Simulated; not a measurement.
**SbH₂− (triplet): correlated methods under varied settings at a displaced geometry (v2)**

Aim: run SbH₂− (triplet) at one geometry under a spread of methods and options, and see what each costs and gives.

Program: an electronic-structure code, Gaussian basis. Level of theory: the settings change from run to run. These are calculated values, not measurements.

20 further runs of the same task are left out: 7 that didn't finish, 13 set aside as unsound or not needed.

### 1 The system

The geometry is a PBE0/def2-TZVPD stationary point (not a proven minimum) with its atoms shifted at random (size 0.100 Å). No spin-orbit coupling is included. Elements past krypton take def2 core potentials.

3 atoms, charge -1, spin multiplicity 3.

Atoms are counted from 1 here; the program's logs count them from 0.

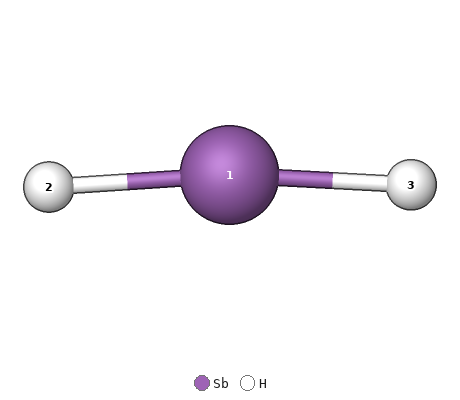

The geometry (antimony purple, hydrogen white); atoms are numbered from 1 in the order of the file.

### 2 NEVPT2(4,5)/def2-SVP

Contents of in.yaml:

```yaml
crystal:
  periodic: [false, false, false]
  atoms:
    - {symbol: Sb, position_ang: [0.084376, 0.005225, -0.005002]}
    - {symbol: H, position_ang: [-0.080498, 0.013599, -2.104309]}
    - {symbol: H, position_ang: [-0.003878, -0.018825, 2.109311]}
basis:
  gaussian: {orbitals: def2-SVP}
total_charge: -1
magnetization: {spin_polarized: false, initial_magnetization: 2}
correlation: {method: sc_nevpt2, electrons: all, active_space: {window: {electrons: 4, orbitals: 5}}}
output: {forces: true}
```

Command:

```sh
$ dft run in.yaml --threads 1 --pin off --events-out ev --progress --plain --max-ram 2393MiB
```

The log of the run, shortened:

```text
Functional definition: HF
  name "HF"
  cite "Fock, Z. Phys. 61, 126 (1930) doi:10.1007/BF01340294"
  parent pbe
[...]
436 factors; integrals over basis functions are off by at most 7.4e-4 eV
[...]
mean field -6539.08239544 eV, -240.3068456832 hartree, gradient 1.3e-6 eV, S^2 2.000000; 10 other end points of the search recorded, 0 dependent functions left out
reference -6539.08239544 eV, -240.3068456832 hartree; 14, 12 occupied and 22, 24 virtual orbitals, 436 factors
state -6539.68656546 eV, -240.3290485220 hartree
state -6539.68656546 eV, -240.3290485220 hartree; corrected -6542.68121720 eV, -240.4390999435 hartree
state -6539.68615898 eV, -240.3290335840 hartree
state -6539.68615898 eV, -240.3290335840 hartree; corrected -6542.67985547 eV, -240.4390499009 hartree
state -6539.68656546 eV, -240.3290485220 hartree; corrected -6542.68121720 eV, -240.4390999435 hartree
the orbitals are reached from a further start. From the first start the search ends at -6539.68615752 eV, -240.3290335303 hartree
[...]
WARN: the results are in doubt because close orbitals or states may skew the forces
Total energy: -6542.68121720 eV, -240.4390999435 hartree
Atom 0 at     0.084376     0.005225    -0.005002 Å, force     1.107843     0.069277    -0.141633 eV/Å
Atom 1 at    -0.080498     0.013599    -2.104309 Å, force    -0.546017    -0.036878     0.380042 eV/Å
Atom 2 at    -0.003878    -0.018825     2.109311 Å, force    -0.561826    -0.032399    -0.238409 eV/Å
Dipole moment:     0.004142    -0.000720     0.110573 e Å
In doubt: close orbitals or states may skew the forces
```

Wall time 2.4 s (1 thread of Arm Neoverse V1, shared host).

From the report: 48 determinants; active occupations 1.95, 1.00, 1.00, 0.04, 0.01. The program marks this result as in doubt; its last lines say why.

### 3 BCCD(T)/def2-SVP

Contents of in.yaml:

```yaml
crystal:
  periodic: [false, false, false]
  atoms:
    - {symbol: Sb, position_ang: [0.084376, 0.005225, -0.005002]}
    - {symbol: H, position_ang: [-0.080498, 0.013599, -2.104309]}
    - {symbol: H, position_ang: [-0.003878, -0.018825, 2.109311]}
basis:
  gaussian: {orbitals: def2-SVP, fitting: {mean_field: def2-universal-jkfit}, point_charges: [{charge: 1.00, position_ang: [3.604, 0.029, 0.125]}]}
total_charge: -1
magnetization: {spin_polarized: false, initial_magnetization: 2}
hamiltonian: {xc: {name: PBE}, pseudopotentials: {relativity: none}}
correlation: {method: bccd_t, electrons: valence}
```

The command is unchanged.

The log of the run, shortened:

```text
Functional definition: PBE
  name "PBE"
  cite "Perdew, Burke & Ernzerhof, Phys. Rev. Lett. 77, 3865 (1996) doi:10.1103/PhysRevLett.77.3865"
  parent pbe
[...]
254 factors; integrals over basis functions are off by at most 5.0e-1 eV
[...]
mean field -6571.53446520 eV, -241.4994372502 hartree, gradient 4.8e-6 eV, S^2 2.000000; 6 other end points of the search recorded, 0 dependent functions left out
[...]
4 core orbitals not correlated: weight in the atoms' cores, before any rotation towards them, 1.000 or more for the frozen orbitals, at most 0.000 for the correlated occupied ones
reference -6542.89057246 eV, -240.4467936073 hartree; 10, 8 occupied and 22, 24 virtual orbitals, 254 factors
second order -3.47324109 eV of doubles, -0.45845796 eV of singles
cycle   1  -4.22134988 eV  change   -2.8e-1 eV  update   6.2e-2
[...]
cycle  13  -4.39783666 eV  change    1.1e-6 eV  update   2.1e-5
perturbative correction -0.11377716 eV, -0.0041812334 hartree
Total energy: -6547.40218627 eV, -240.6125923569 hartree
```

Wall time 2.5 s (1 thread of Arm Neoverse V1, shared host).

From the report: correlation -4.5116 eV; largest double amplitude 0.14.

### 4 BCCD on ROHF/def2-SVP

Contents of in.yaml:

```yaml
crystal:
  periodic: [false, false, false]
  atoms:
    - {symbol: Sb, position_ang: [0.084376, 0.005225, -0.005002]}
    - {symbol: H, position_ang: [-0.080498, 0.013599, -2.104309]}
    - {symbol: H, position_ang: [-0.003878, -0.018825, 2.109311]}
basis:
  gaussian: {orbitals: def2-SVP}
total_charge: -1
magnetization: {spin_polarized: false, initial_magnetization: 2}
correlation: {method: bccd, electrons: all}
```

Launched as before.

The log of the run, shortened:

```text
Functional definition: HF
  name "HF"
  cite "Fock, Z. Phys. 61, 126 (1930) doi:10.1007/BF01340294"
  parent pbe
[...]
436 factors; integrals over basis functions are off by at most 7.4e-4 eV
[...]
mean field -6539.08239544 eV, -240.3068456832 hartree, gradient 1.3e-6 eV, S^2 2.000000; 12 other end points of the search recorded, 0 dependent functions left out
[...]
determinant -6539.08239544 eV, -240.3068456832 hartree, with singles and doubles -6543.27657728 eV, -240.4609790229 hartree
determinant -6538.54146402 eV, -240.2869668201 hartree, with singles and doubles -6542.95280312 eV, -240.4490805418 hartree
determinant -6538.47273334 eV, -240.2844410141 hartree, with singles and doubles -6542.96229986 eV, -240.4494295406 hartree
determinant -6538.34203990 eV, -240.2796381188 hartree, with singles and doubles -6542.81037358 eV, -240.4438463529 hartree
determinant -6539.08239544 eV, -240.3068456832 hartree, with singles and doubles -6543.28173181 eV, -240.4611684483 hartree
determinant -6538.54146402 eV, -240.2869668201 hartree, with singles and doubles -6542.95486307 eV, -240.4491562437 hartree
determinant -6538.47273334 eV, -240.2844410141 hartree, with singles and doubles -6542.96212831 eV, -240.4494232365 hartree
determinant -6538.34203990 eV, -240.2796381188 hartree, with singles and doubles -6542.78752889 eV, -240.4430068260 hartree
reference -6539.08239544 eV, -240.3068456832 hartree; 14, 12 occupied and 22, 24 virtual orbitals, 436 factors
second order -3.47151541 eV of doubles, -0.05248720 eV of singles
cycle   1  -4.19417963 eV  change    5.2e-3 eV  update   1.3e-2
[...]
cycle  11  -4.19013637 eV  change   -9.9e-7 eV  update   1.6e-5
Total energy: -6543.27253181 eV, -240.4608303545 hartree
```

Run time: 8.5 s. Hardware: 1 thread of Arm Neoverse V1, shared host.

From the report: correlation -4.1901 eV; largest double amplitude 0.11.

### 5 MP2 on UHF/def2-mTZVP

in.yaml, as its differences from that of step 4:

```diff
@@ -7,5 +7,5 @@
 basis:
-  gaussian: {orbitals: def2-SVP}
+  gaussian: {orbitals: def2-mTZVP}
 total_charge: -1
-magnetization: {spin_polarized: false, initial_magnetization: 2}
-correlation: {method: bccd, electrons: all}
+magnetization: {spin_polarized: true, initial_magnetization: 2}
+correlation: {method: mp2, electrons: valence}
```

Launched as before.

The log of the run, shortened:

```text
Functional definition: HF
  name "HF"
  cite "Fock, Z. Phys. 61, 126 (1930) doi:10.1007/BF01340294"
  parent pbe
[...]
486 factors; integrals over basis functions are off by at most 2.0e-4 eV
[...]
mean field -6539.43712236 eV, -240.3198816572 hartree, gradient 8.4e-7 eV, S^2 2.106668; 11 other end points of the search recorded, 0 dependent functions left out
4 core orbitals not correlated: weight in the atoms' cores, before any rotation towards them, 1.000 or more for the frozen orbitals, at most 0.000 for the correlated occupied ones
reference -6539.43712236 eV, -240.3198816572 hartree; 10, 8 occupied and 28, 30 virtual orbitals, 486 factors
second order -3.80567388 eV of doubles, -0.00000000 eV of singles
Total energy: -6543.24279624 eV, -240.4597375926 hartree
```

Run time: 1.4 s. Hardware: 1 thread of Arm Neoverse V1, shared host.

From the report: ⟨S²⟩ of the determinant 2.107 (pure triplet: 2.00).

### 6 CCSD on ROHF/def2-SVP

Contents of in.yaml:

```yaml
crystal:
  periodic: [false, false, false]
  atoms:
    - {symbol: Sb, position_ang: [0.084376, 0.005225, -0.005002]}
    - {symbol: H, position_ang: [-0.080498, 0.013599, -2.104309]}
    - {symbol: H, position_ang: [-0.003878, -0.018825, 2.109311]}
basis:
  gaussian: {orbitals: def2-SVP}
total_charge: -1
magnetization: {spin_polarized: false, initial_magnetization: 2}
correlation: {method: ccsd, electrons: all}
output: {forces: true}
```

Same command.

The log of the run, shortened:

```text
Functional definition: HF
  name "HF"
  cite "Fock, Z. Phys. 61, 126 (1930) doi:10.1007/BF01340294"
  parent pbe
[...]
436 factors; integrals over basis functions are off by at most 7.4e-4 eV
[...]
mean field -6539.08239544 eV, -240.3068456832 hartree, gradient 1.3e-6 eV, S^2 2.000000; 12 other end points of the search recorded, 0 dependent functions left out
[...]
determinant -6539.08239544 eV, -240.3068456832 hartree, with singles and doubles -6543.27657728 eV, -240.4609790229 hartree
determinant -6538.54146402 eV, -240.2869668201 hartree, with singles and doubles -6542.95280312 eV, -240.4490805418 hartree
determinant -6538.47273334 eV, -240.2844410141 hartree, with singles and doubles -6542.96229986 eV, -240.4494295406 hartree
determinant -6538.34203990 eV, -240.2796381188 hartree, with singles and doubles -6542.81037358 eV, -240.4438463529 hartree
[...]
determinant -6538.47273334 eV, -240.2844410141 hartree, with singles and doubles -6542.96212831 eV, -240.4494232365 hartree
determinant -6538.34203990 eV, -240.2796381188 hartree, with singles and doubles -6542.78752889 eV, -240.4430068260 hartree
reference -6539.08239544 eV, -240.3068456832 hartree; 14, 12 occupied and 22, 24 virtual orbitals, 436 factors
second order -3.47151541 eV of doubles, -0.05248720 eV of singles
cycle   1  -4.19933170 eV  change    4.7e-6 eV  update   3.7e-6
[...]
cycle   7  -4.19933009 eV  change    1.1e-7 eV  update   2.7e-7
[...]
Total energy: -6543.28172553 eV, -240.4611682175 hartree
Atom 0 at     0.084376     0.005225    -0.005002 Å, force     1.198747     0.073744    -0.015049 eV/Å
Atom 1 at    -0.080498     0.013599    -2.104309 Å, force    -0.593806    -0.040043     0.406228 eV/Å
Atom 2 at    -0.003878    -0.018825     2.109311 Å, force    -0.604941    -0.033701    -0.391179 eV/Å
Dipole moment:    -0.003416    -0.000103    -0.012068 e Å
```

Run time: 11 s. Hardware: 1 thread of Arm Neoverse V1, shared host.

From the report: correlation -4.1993 eV; T1 0.024; largest double amplitude 0.11.

### 7 The runs in one table

 † marks a result that the program doubts.

```
                                                    level  correlated  functions  energy (eV)   time
                                   NEVPT2(4,5)/def2-SVP †         all         36   -6542.6812  2.4 s
BCCD(T)/def2-SVP (beside a point charge, on PBE orbitals)     valence         36   -6547.4022  2.5 s
                                    BCCD on ROHF/def2-SVP         all         36   -6543.2725  8.5 s
                                    MP2 on UHF/def2-mTZVP     valence         42   -6543.2428  1.4 s
                                    CCSD on ROHF/def2-SVP         all         36   -6543.2817   11 s
```

### 8 Outcome

```
quantity                         value
    runs                             5
quickest  MP2 on UHF/def2-mTZVP, 1.4 s
 slowest   CCSD on ROHF/def2-SVP, 11 s
```

Total energies in different bases, with other cores or another treatment of relativity can't be set against each other. CCSD on ROHF/def2-SVP took 8 times as long as MP2 on UHF/def2-mTZVP; the jobs differ in more than the method.
